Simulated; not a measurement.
## AlN (F-43m): V_Al, q = −1

One charge state (−1) of a vacancy in AlN (F-43m), run in a cell of 54 host atoms with 1 Al taken out.

Main program and level: unnamed code; plane-wave PAW DFT, r2SCAN; relaxation and single points of a defect supercell at fixed charge in a uniform background.

## (1) Set-up

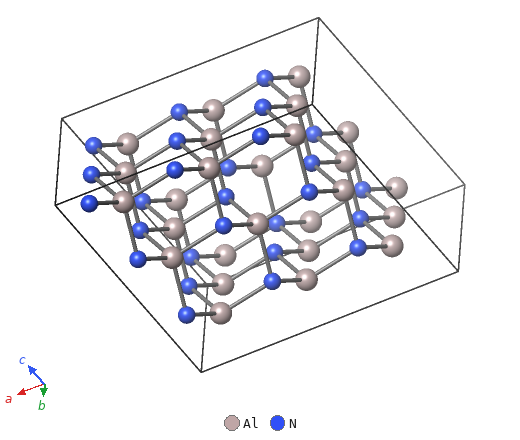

The cell as given, from a free direction (aluminium light grey, nitrogen blue).

The cell holds 53 atoms: 26 Al and 27 N. Its edges and angles: a = 9.408 Å, b = 9.408 Å, c = 9.408 Å, α = 60.0°, β = 60.0°, γ = 60.0°. It derives from AlN (space group F-43m). Nearest the centre at fractional (0.333, 0.667, 0.667): N18 at 1.92 Å, N35 at 1.92 Å, N34 at 1.92 Å, N30 at 1.92 Å, Al23 at 3.14 Å, Al31 at 3.14 Å, Al5 at 3.14 Å, Al13 at 3.14 Å. The cell carries charge −1.

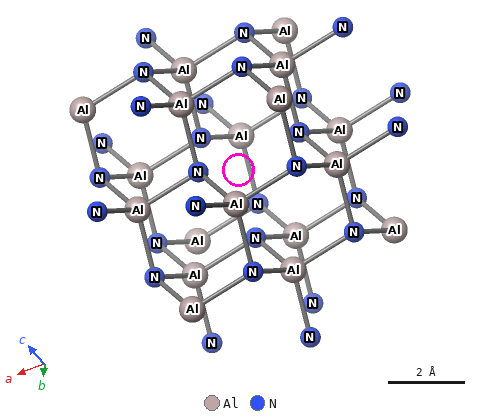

The atoms within 5 Å of the centre. A ring marks the centre wherever it is empty.

Coordinates:

```xyz
53
Lattice="0.0000 6.6525 6.6525 6.6525 0.0000 6.6525 6.6525 6.6525 0.0000" Properties=species:S:1:pos:R:3 pbc="T T T"
Al    0.0000    0.0000    0.0000
N     1.1088    1.1088    1.1088
Al    2.2175    2.2175    0.0000
N     3.3263    3.3263    1.1088
Al    4.4350    4.4350    0.0000
N     5.5438    5.5438    1.1088
Al    2.2175    0.0000    2.2175
N     3.3263    1.1088    3.3263
Al    4.4350    2.2175    2.2175
N     5.5438    3.3263    3.3263
Al    6.6525    4.4350    2.2175
N     7.7613    5.5438    3.3263
Al    4.4350    0.0000    4.4350
N     5.5438    1.1088    5.5438
Al    6.6525    2.2175    4.4350
N     7.7613    3.3263    5.5438
Al    8.8700    4.4350    4.4350
N     9.9788    5.5438    5.5438
Al    0.0000    2.2175    2.2175
N     1.1088    3.3263    3.3263
Al    2.2175    4.4350    2.2175
N     3.3263    5.5438    3.3263
Al    4.4350    6.6525    2.2175
N     5.5438    7.7613    3.3263
Al    2.2175    2.2175    4.4350
N     3.3263    3.3263    5.5438
Al    4.4350    4.4350    4.4350
N     5.5438    5.5438    5.5438
Al    6.6525    6.6525    4.4350
N     7.7613    7.7613    5.5438
Al    4.4350    2.2175    6.6525
N     5.5438    3.3263    7.7613
Al    6.6525    4.4350    6.6525
N     7.7613    5.5438    7.7613
N     9.9788    7.7613    7.7613
Al    0.0000    4.4350    4.4350
N     1.1088    5.5438    5.5438
Al    2.2175    6.6525    4.4350
N     3.3263    7.7613    5.5438
Al    4.4350    8.8700    4.4350
N     5.5438    9.9788    5.5438
Al    2.2175    4.4350    6.6525
N     3.3263    5.5438    7.7613
Al    4.4350    6.6525    6.6525
N     5.5438    7.7613    7.7613
Al    6.6525    8.8700    6.6525
N     7.7613    9.9788    7.7613
Al    4.4350    4.4350    8.8700
N     5.5438    5.5438    9.9788
Al    6.6525    6.6525    8.8700
N     7.7613    7.7613    9.9788
Al    8.8700    8.8700    8.8700
N     9.9788    9.9788    9.9788
```

Known beforehand: the electronic dielectric constant, 4.64, and the static one, 8.51, computed on the host (DFPT, PBEsol, on the r2SCAN cell), and a cell off the functional's own equilibrium shifts the ionic part.

The relaxed host is scaled by +1.5 % along all axes; the dielectric constants are those of the unstrained host.

The cell's shortest repeat is 9.4 Å.

The total moment is held at 2 μB.

## (2) Geometry, r2SCAN

Random displacements of about 0.05 Å break the site symmetry at the start, so that the relaxation can reach a distorted minimum if there is one. Forces are taken at one point at (¼, ¼, ¼). The cell holds 1 electron more than the neutral one, with a uniform background that keeps it neutral on the whole. The moment is locked at 2 μB to get this spin state; other moments, where tried, are runs of their own.

qm1_M2.relax/input.yaml

```yaml
crystal:
  lattice:
    - [0.0, 2.2175009, 2.2175009]
    - [2.2175009, 0.0, 2.2175009]
    - [2.2175009, 2.2175009, 0.0]
  atoms:
    - { symbol: Al, position: [0.0, 0.0, 0.0] }
    - { symbol: "N", position: [0.25, 0.25, 0.25] }
  supercell: [3, 3, 3]
  defects: [{ vacancy: 34 }]
total_charge: -1
basis:
  ecutwfc: 500
  xc_grid: 2
hamiltonian:
  xc: r2scan
  pseudopotentials: { kind: paw, paw: { folder: soft_1 } }
kpoints:
  mp_grid: { grid: [1, 1, 1], shift: [0.25, 0.25, 0.25] }
magnetization:
  spin_polarized: true
  initial_magnetization: 2
  spin_locking: { lock_magnetization: hard }
scf:
  occupations: { method: fixed }
  max_iter: 80
output:
  forces: true
  charged_corrections: { epsilon: 4.64, static_epsilon: 8.51 }
relax:
  f_tol: 0.02
  max_steps: 80
  random_displacement: { amplitude: 0.05, seed: 6156 }
checkpoint:
  write: "../qm1_M2.relax.run"
  compress: false
  write_wavefunctions: true
  write_every: 100000
```

Launch:

```
> dft run input.yaml --threads 8 --pin off --max-ram 15073MiB --backend cpu --events-out ev --progress --plain --runs-dir out
```

Numbers of over 12 decimals in the logs are rounded to 6 here.

Log:

```text
[... repeated set-up lines and file paths are left out, and long positions are rounded to six places ...]
Warning: This run holds its total moment fixed (magnetization.spin_locking.lock_magnetization: hard) and mixes its density by anderson or broyden (scf.mixing.algorithm, typed or taken by auto). [...]
Engine: dft, x86_64-unknown-linux-gnu
Pseudopotentials: kind: paw
Pseudopotential: Al, paw, valence charge 3, recommended cutoff 500 eV (meta_gga), soft_1/Al.paw
Pseudopotential: N, paw, valence charge 5, recommended cutoff 500 eV (meta_gga), soft_1/N.paw
Functional definition: r2SCAN
  parameter k0 = 0.174
  parameter k1 = 0.065
  parameter a1 = 4.9479
  exchange = r2scan_x(k0 = k0, k1 = k1, a1 = a1)
  correlation = r2scan_c
Crystal: 53 atoms, lattice volume = 588.824 Å³
Basis set: ecut = 500 eV, 15065 PW (Γ), exchange–correlation on 144×144×144 points (8 copies of the dense FFT grid, shifted against one another)
Bands: 161, of which v1, the nominal top of the filled ones, is band 107 counted from 1 (106 counted from 0)
Symmetry: 1 space group operations
k-points: 1
Non-local potential: Al, projectors of the file, l = 0: 2, l = 1: 2, l = 2: 1
Non-local potential: N, projectors of the file, l = 0: 2, l = 1: 2, l = 2: 1
PAW form: soft (Blöchl's): semilocal exchange-correlation on the pseudo side does not see the compensation charge
PAW frozen core: Al, regenerated for the run's functional (the file was generated under x = pbe(κ = 0.804, μ = 0.219515), c = pbe(β = 0.066725))
PAW frozen core: N, regenerated for the run's functional (the file was generated under x = pbe(κ = 0.804, μ = 0.219515), c = pbe(β = 0.066725))
PAW one-centre angular grid: Al, 302 points (default); XC on 160 Gauss nodes
PAW one-centre angular grid: N, 302 points (default); XC on 160 Gauss nodes
Initial density: superposition of atomic densities (chi_scale 0.1, normalization cell, long waves kept (reshape's long-wave potential 0.13 eV rms))
Starting moments: Σ|m| = 2 μB on 53 of 53 sites
Initial wavefunctions: pseudopotential atomic-orbital guess
Functional: x = r2scan, c = r2scan; τ floored in thin density (d = 2e-4 eV/Å³)
SCF iter   1: F=—  HF=-24527.716143 eV  |F-HF|=—  |Δ(HF+E_count)|=         —  Δρ=6.29e-2 (↑6.14e-2 ↓6.29e-2)  dr2=1.10e2  dr2_τ=3.21e0  dr2_m=8.54e-1  M=2.000 μB ∫|m|=2.031 μB  β_m=1.20  ethr=3.10e-3  ⟨swp⟩=5.0  Hψ=1058  notcnv=0  defer=98
preconditioner: auto → Resta (q_TF=auto, 2.305 Å⁻¹)  ε∞=3.4  [insulator: Δε(μ)=0.158 eV  Ē_g=14.538 eV  n_scr=112 (ndim 8)  ℏωp=22.4 eV  f_vac=0.000  ε∞_Penn≈3.4]
spin=Collinear: Resta preconditioning applied to the charge; magnetization (m = ρ↑ − ρ↓) channel mixes plain (no charge-response kernel on spin).
SCF iter   2: F=—  HF=-24507.644530 eV  |F-HF|=—  |Δ(HF+E_count)|=    2.01e1  Δρ=3.25e-2 (↑3.25e-2 ↓3.23e-2)  dr2=3.04e1  dr2_τ=2.45e-1  dr2_m=8.66e-3  M=2.000 μB ∫|m|=2.243 μB  β_m=1.20  ethr=3.10e-3  ⟨swp⟩=3.0  Hψ=563  notcnv=0  defer=102  κ⁻¹=1.0e0(r=1)
SCF iter   3: F=—  HF=-24505.036886 eV  |F-HF|=—  |Δ(HF+E_count)|=    2.61e0  Δρ=1.75e-2 (↑1.72e-2 ↓1.75e-2)  dr2=4.53e0  dr2_τ=4.65e-2  dr2_m=2.20e-2  M=2.000 μB ∫|m|=2.330 μB  β_m=1.20  ethr=3.10e-3  ⟨swp⟩=2.5  Hψ=556  notcnv=0  defer=102  κ⁻¹=6.7e-2(r=2)
SCF iter   4: F=—  HF=-24505.555784 eV  |F-HF|=—  |Δ(HF+E_count)|=   5.19e-1  Δρ=1.39e-2 (↑1.14e-2 ↓1.39e-2)  dr2=2.38e0  dr2_τ=2.65e-2  dr2_m=6.97e-2  M=2.000 μB ∫|m|=2.349 μB  β_m=1.20  ethr=2.11e-3  ⟨swp⟩=2.0  Hψ=393  notcnv=0  defer=103  κ⁻¹=1.1e-2(r=3)
SCF iter   5: F=—  HF=-24505.531711 eV  |F-HF|=—  |Δ(HF+E_count)|=   2.41e-2  Δρ=8.04e-3 (↑7.23e-3 ↓8.04e-3)  dr2=1.05e0  dr2_τ=1.05e-2  dr2_m=1.18e-2  M=2.000 μB ∫|m|=2.327 μB  β_m=1.20  ethr=1.11e-3  ⟨swp⟩=2.0  Hψ=450  notcnv=0  defer=103  κ⁻¹=7.3e-3(r=4)
SCF iter   6: F=—  HF=-24505.799417 eV  |F-HF|=—  |Δ(HF+E_count)|=   2.68e-1  Δρ=2.00e-2 (↑3.94e-3 ↓2.00e-2)  dr2=4.43e0  dr2_τ=5.62e-2  dr2_m=5.11e-1  M=2.000 μB ∫|m|=2.495 μB  β_m=1.20  ethr=4.92e-4  ⟨swp⟩=2.5  Hψ=398  notcnv=0  defer=103  κ⁻¹=2.2e-3(r=5)
SCF iter   7: F=—  HF=-24505.786055 eV  |F-HF|=—  |Δ(HF+E_count)|=   1.34e-2  Δρ=2.06e-2 (↑3.94e-3 ↓2.06e-2)  dr2=4.60e0  dr2_τ=5.82e-2  dr2_m=5.46e-1  M=2.000 μB ∫|m|=2.500 μB  β_m=1.20  ethr=4.92e-4  ⟨swp⟩=1.0  Hψ=338  notcnv=0  defer=102  κ⁻¹=1.2e-5(r=6)
SCF iter   8: F=—  HF=-24505.792265 eV  |F-HF|=—  |Δ(HF+E_count)|=   6.21e-3  Δρ=2.10e-2 (↑3.94e-3 ↓2.10e-2)  dr2=4.77e0  dr2_τ=6.15e-2  dr2_m=5.73e-1  M=2.000 μB ∫|m|=2.504 μB  β_m=1.20  ethr=4.92e-4  ⟨swp⟩=1.0  Hψ=224  notcnv=0  defer=98  κ⁻¹=1.2e-5(r=7)
SCF iter   9: F=—  HF=-24505.849997 eV  |F-HF|=—  |Δ(HF+E_count)|=   5.77e-2  Δρ=2.24e-2 (↑3.65e-3 ↓2.24e-2)  dr2=5.21e0  dr2_τ=6.92e-2  dr2_m=6.64e-1  M=2.000 μB ∫|m|=2.500 μB  β_m=1.20  ethr=4.92e-4  ⟨swp⟩=2.0  Hψ=395  notcnv=0  defer=100  κ⁻¹=1.2e-5(r=8)
SCF iter  10: F=—  HF=-24505.855997 eV  |F-HF|=—  |Δ(HF+E_count)|=   6.00e-3  Δρ=2.48e-2 (↑2.56e-3 ↓2.48e-2)  dr2=6.68e0  dr2_τ=8.39e-2  dr2_m=7.94e-1  M=2.000 μB ∫|m|=2.574 μB  β_m=1.20  ethr=4.92e-4  ⟨swp⟩=3.0  Hψ=513  notcnv=0  defer=103  κ⁻¹=3.1e-5(r=8)
SCF iter  11: F=—  HF=-24505.774385 eV  |F-HF|=—  |Δ(HF+E_count)|=   8.16e-2  Δρ=1.66e-2 (↑2.36e-3 ↓1.66e-2)  dr2=2.98e0  dr2_τ=3.73e-2  dr2_m=3.61e-1  M=2.000 μB ∫|m|=2.423 μB  β_m=1.20  ethr=4.92e-4  ⟨swp⟩=2.5  Hψ=403  notcnv=0  defer=103  κ⁻¹=5.9e-5(r=8)
SCF iter  12: F=—  HF=-24505.748334 eV  |F-HF|=—  |Δ(HF+E_count)|=   2.61e-2  Δρ=8.82e-3 (↑1.48e-3 ↓8.82e-3)  dr2=7.63e-1  dr2_τ=1.22e-2  dr2_m=1.06e-1  M=2.000 μB ∫|m|=2.351 μB  β_m=1.20  ethr=4.92e-4  ⟨swp⟩=3.0  Hψ=513  notcnv=0  defer=103  κ⁻¹=1.7e-5(r=8)
SCF iter  13: F=—  HF=-24505.737201 eV  |F-HF|=—  |Δ(HF+E_count)|=   1.11e-2  Δρ=3.80e-3 (↑8.76e-4 ↓3.80e-3)  dr2=1.65e-1  dr2_τ=2.15e-3  dr2_m=1.74e-2  M=2.000 μB ∫|m|=2.327 μB  β_m=1.20  ethr=3.57e-4  ⟨swp⟩=2.0  Hψ=448  notcnv=0  defer=104  κ⁻¹=1.1e-5(r=8)
SCF iter  14: F=—  HF=-24505.734691 eV  |F-HF|=—  |Δ(HF+E_count)|=   2.51e-3  Δρ=1.15e-3 (↑6.12e-4 ↓1.15e-3)  dr2=1.75e-2  dr2_τ=2.06e-4  dr2_m=1.21e-3  M=2.000 μB ∫|m|=2.325 μB  β_m=1.20  ethr=7.73e-5  ⟨swp⟩=3.0  Hψ=455  notcnv=0  defer=104  κ⁻¹=1.3e-5(r=8)
SCF iter  15: F=—  HF=-24505.736235 eV  |F-HF|=—  |Δ(HF+E_count)|=   1.54e-3  Δρ=1.28e-3 (↑3.22e-4 ↓1.28e-3)  dr2=1.58e-2  dr2_τ=2.26e-4  dr2_m=1.92e-3  M=2.000 μB ∫|m|=2.324 μB  β_m=1.20  ethr=8.16e-6  ⟨swp⟩=2.0  Hψ=450  notcnv=0  defer=104  κ⁻¹=1.3e-5(r=8)
SCF iter  16: F=—  HF=-24505.737017 eV  |F-HF|=—  |Δ(HF+E_count)|=   7.82e-4  Δρ=1.63e-3 (↑2.68e-4 ↓1.63e-3)  dr2=2.75e-2  dr2_τ=3.64e-4  dr2_m=3.26e-3  M=2.000 μB ∫|m|=2.325 μB  β_m=1.20  ethr=7.36e-6  ⟨swp⟩=2.0  Hψ=397  notcnv=0  defer=104  κ⁻¹=2.4e-5(r=8)
[...]
relax step   4: F+E_penalty+E_count = -24508.16539057 eV  Δ(F+E_penalty+E_count) = +3.145e-2 eV  max|allowed force component| = 9.647e-1 eV/Å  Δτ_max = 0.0927 Å  (9 SCF iters, dr2 threshold 1.00e-4 eV, rejected (line search))
relax step   5: F+E_penalty+E_count = -24508.31419097 eV  Δ(F+E_penalty+E_count) = -1.173e-1 eV  max|allowed force component| = 1.792e-1 eV/Å  Δτ_max = 0.0452 Å  (14 SCF iters, accepted)
relax step   6: F+E_penalty+E_count = -24508.32407776 eV  Δ(F+E_penalty+E_count) = -9.887e-3 eV  max|allowed force component| = 1.221e-1 eV/Å  Δτ_max = 0.0197 Å  (10 SCF iters, dr2 threshold 2.07e-6 eV, accepted)
relax step   7: F+E_penalty+E_count = -24508.32769852 eV  Δ(F+E_penalty+E_count) = -3.621e-3 eV  max|allowed force component| = 6.457e-2 eV/Å  Δτ_max = 0.0061 Å  (10 SCF iters, dr2 threshold 9.60e-7 eV, accepted)
relax step   8: F+E_penalty+E_count = -24508.33001647 eV  Δ(F+E_penalty+E_count) = -2.318e-3 eV  max|allowed force component| = 9.217e-3 eV/Å  Δτ_max = 0.0124 Å  (11 SCF iters, dr2 threshold 1.17e-6 eV, accepted)
iter 1 solved again at ethr=3.26e-11 eV; its pass at ethr=3.10e-3 eV (dr2=6.98e-8 eV) is discarded
SCF iter   1: F=—  HF=-24508.330016 eV  |F-HF|=—  |Δ(HF+E_count)|=         —  Δρ=2.38e-6 (↑2.04e-6 ↓2.38e-6)  dr2=6.97e-8  dr2_τ=1.31e-9  dr2_m=4.02e-9  M=2.000 μB ∫|m|=2.332 μB  β_m=1.20  ethr=3.26e-11  ⟨swp⟩=1.0  Hψ=760  notcnv=0  defer=98
SCF iter   2: F=-24508.330016 eV  HF=-24508.330016 eV  |F-HF|=2.65e-8  |Δ(HF+E_count)|=   3.91e-8  Δρ=1.94e-6 (↑1.46e-6 ↓1.94e-6)  dr2=5.42e-8  dr2_τ=5.13e-10  dr2_m=1.56e-9  M=2.000 μB ∫|m|=2.332 μB  ethr=3.26e-11  ⟨swp⟩=1.5  Hψ=739  notcnv=0
SCF 9 converged in 2 iterations: F = -24508.330016 eV  dr2 = 5.42e-8
relax step   9: F+E_penalty+E_count = -24508.33001647 eV  Δ(F+E_penalty+E_count) = -1.586e-9 eV  max|allowed force component| = 9.204e-3 eV/Å  Δτ_max = 0.0000 Å  (2 SCF iters, accepted)
NSCF: frozen V_eff on 1 k-points
the band table was solved once a step of the walk had ended and its energy, with any forces and stress, was formed, with the checks that follow a solve (1931 applications of the Hamiltonian). They found nothing against the state; [...]
iter 1 solved again at ethr=2.54e-11 eV; its pass at ethr=3.10e-3 eV (dr2=5.43e-8 eV) is discarded
SCF iter   1: F=—  HF=-24508.330016 eV  |F-HF|=—  |Δ(HF+E_count)|=         —  Δρ=1.94e-6 (↑1.46e-6 ↓1.94e-6)  dr2=5.42e-8  dr2_τ=5.13e-10  dr2_m=1.56e-9  M=2.000 μB ∫|m|=2.332 μB  β_m=1.20  ethr=2.54e-11  ⟨swp⟩=1.0  Hψ=900  notcnv=0
SCF iter   2: F=-24508.330016 eV  HF=-24508.330016 eV  |F-HF|=1.55e-8  |Δ(HF+E_count)|=   1.72e-8  Δρ=1.38e-6 (↑1.17e-6 ↓1.38e-6)  dr2=3.41e-8  dr2_τ=2.41e-10  dr2_m=3.01e-10  M=2.000 μB ∫|m|=2.332 μB  ethr=2.53e-11  ⟨swp⟩=3.0  Hψ=664  notcnv=0
SCF 10 converged in 2 iterations: F = -24508.330016 eV  dr2 = 3.41e-8
NSCF: frozen V_eff on 1 k-points
the band table was solved once a step of the walk had ended and its energy, with any forces and stress, was formed, with the checks that follow a solve (1307 applications of the Hamiltonian). They found nothing against the state; [...]
SCF converged after 2 iterations
Stability not checked: this state was not tested for a lower state beside it, because the mixer in use, unlike msr1, does not test its closes by its own steps (another_mixer; see scf.mixing.algorithm and scf.lower_state_search)
Magnetization: 2.0000 μB (108.0000 up, 106.0000 down)
Absolute magnetization: 2.3360 μB (∫|ρ↑−ρ↓|, with the PAW one-centre terms)
Spin contamination: 0.0259 ħ² per cell (⟨S²⟩ above its minimum at these occupations)
Per-site moments (μB) at R_I (Å): [(-4.55135611290135e-6, 0.790154), (-0.000423073, 0.792334), (2.1894177367373475e-5, 0.790884), [... 50 left out ...]
Free energy (F): -24508.330016 eV
Harris-Foulkes:  -24508.330016 eV  (|F-HF|=1.55e-8)
Internal energy: -24508.330016 eV  (E = F + TS)
E sigma→0 (E₀):  -24508.330016 eV
Fermi energy:    7.427194 (↑ 7.191820, ↓ 7.427194) eV
--- Per-component energies (eV) ---
  E_band       = 162.545066
  E_kinetic    = 4198.324326
  E_local      = -6001.825956  (includes V_loc(G=0)·N_el)
  E_nonlocal   = 1163.226763
  E_hartree    = 2212.497427
  E_xc         = -2553.463388
  E_vxc        = -3136.495274  (∫ρ·V_xc dr)
  E_paw        = -15853.684144  (= ΣΔE_a)
  E_vpaw       = -654.365939  (= ΣTr[D̂ρ^β])
  E_aug_tail   = 0.000274  (compensation charges beyond the density's cutoff)
  E_vtau       = 168.686147  (kinetic-family band-sum trace: ∫τ·v_τ [+ j·A + Jᵃ·Aᵃ] dr)
  E_ewald      = -7671.044258
  E_core_change = -2.361060  (= ΣΔE_core)
  E_smearing   = -0.000000  (= −TS)
  E_closure    = 0.000000  (closes the sum)
  E_deformation_potential = -16.023672  (in the stress; not in F)
  Σ components = -24508.330016   (vs F -24508.330016, Δ=0.00e0)
--- Forces (eV/Å), atoms counted from 1 ---
  atom   1  Al    -0.00039318    -0.00137804     0.00264081
  atom   2  N      0.00327085    -0.00318857    -0.00000817
  [... 2 atoms left out ...]
  atom   5  Al    -0.00616506     0.00883296    -0.00491018
  [... 7 atoms left out ...]
  atom  13  Al    -0.00094319    -0.00701708     0.00613659
  [... 4 atoms left out ...]
  atom  18  N      0.00406448    -0.00234232     0.00155993
  [... 4 atoms left out ...]
  atom  23  Al    -0.00416598     0.00413580    -0.00658993
  [... 1 atom left out ...]
  atom  25  Al    -0.00903879    -0.00581152     0.00780455
  [... 4 atoms left out ...]
  atom  30  N     -0.00257782     0.00468087    -0.00688971
  atom  31  Al    -0.00927420    -0.00747720    -0.00032126
  [... 2 atoms left out ...]
  atom  34  N     -0.00606031    -0.00446858     0.00116433
  atom  35  N      0.00610594     0.00577406     0.00767855
  [... 16 atoms left out ...]
  atom  52  Al     0.00660155    -0.00377236    -0.00607162
  [... 1 atom left out ...]
  max |Σ_I F_I| component: 5.19e-3 eV/Å
--- Charged-cell corrections in eV (Makov–Payne, q = -1.000 e, ε = 8.510) ---
  F (periodic)     = -24508.330016  (uncorrected; the corrections below are reported, never added to it)
  E_corr1          = +0.291544  (monopole, q²α_M/2εL)
  F Makov-Payne    = -24508.038473  (F + E_corr1; no measured alignment; for a localised charge, not one spread in a band: unchecked)
  no potential alignment in this run, which stands beside a crystal: run the host's input off dft write-host-input, and read the two finished runs by dft place-levels (neither reads a slab, a wire or a sheet, whose cell leaves a vacuum)
--- Band table (eV) ---
  k-point 0 ↑: bands = ["-9.5378", "-8.8526", "-8.4951", "-8.4925", [... 153 left out ...] "16.8875", "16.9353", "17.4115", "17.7667"]
  k-point 0 ↓: bands = ["-9.4734", "-8.7923", "-8.4221", "-8.4211", [... 153 left out ...] "16.9542", "16.9669", "17.4231", "17.7852"]
--- Relaxed structure (9 steps of the walk, 8 accepted, 0 SCFs on fresh bases) ---
  F+E_penalty+E_count = -24508.33001647 eV   max|allowed force component| = 9.204e-3 eV/Å
  atoms:
    - { symbol: Al, position: [0.000132, -0.000207, -0.000706] }
    - { symbol: N, position: [0.082993, 0.084110, 0.083595] }
    [... 2 atoms left out ...]
    - { symbol: Al, position: [0.000561, 0.002087, 0.665934] }
    [... 7 atoms left out ...]
    - { symbol: Al, position: [0.000576, 0.666454, 0.001543] }
    [... 4 atoms left out ...]
    - { symbol: N, position: [0.048368, 0.761707, 0.761194] }
    [... 4 atoms left out ...]
    - { symbol: Al, position: [0.335518, -0.006617, 0.669270] }
    [... 1 atom left out ...]
    - { symbol: Al, position: [0.332113, 0.334995, 0.001522] }
    [... 4 atoms left out ...]
    - { symbol: N, position: [0.427324, 0.382911, 0.761146] }
    - { symbol: Al, position: [0.335486, 0.669875, -0.007131] }
    [... 2 atoms left out ...]
    - { symbol: N, position: [0.427240, 0.761652, 0.382596] }
    - { symbol: N, position: [0.424521, 0.758872, 0.758356] }
    [... 16 atoms left out ...]
    - { symbol: Al, position: [0.659035, 0.669831, 0.669271] }
    [... 1 atom left out ...]
```

It took 2.2 min on 8 threads of AMD EPYC 7R43, shared host; peak memory 1.9 GiB; 16 min of CPU time.

(Part 1 of 2 ends here.)

[Logs are printed without paths, hosts, clocks, repeated set-up lines and the standing remarks that a program may print on its own settings, such as how far it seeks lower states.]

[Hosts, paths, dates, database ids (printed as entryN), source tags and the programs' standing remarks are cut or masked in the printed files.]

[A defect's name tells the site on which it was built; relaxed atoms can leave that site.]

[For some hosts the program warned that the k-mesh of the response run may be too coarse for force constants and the static dielectric constant; such warnings are not shown here.]
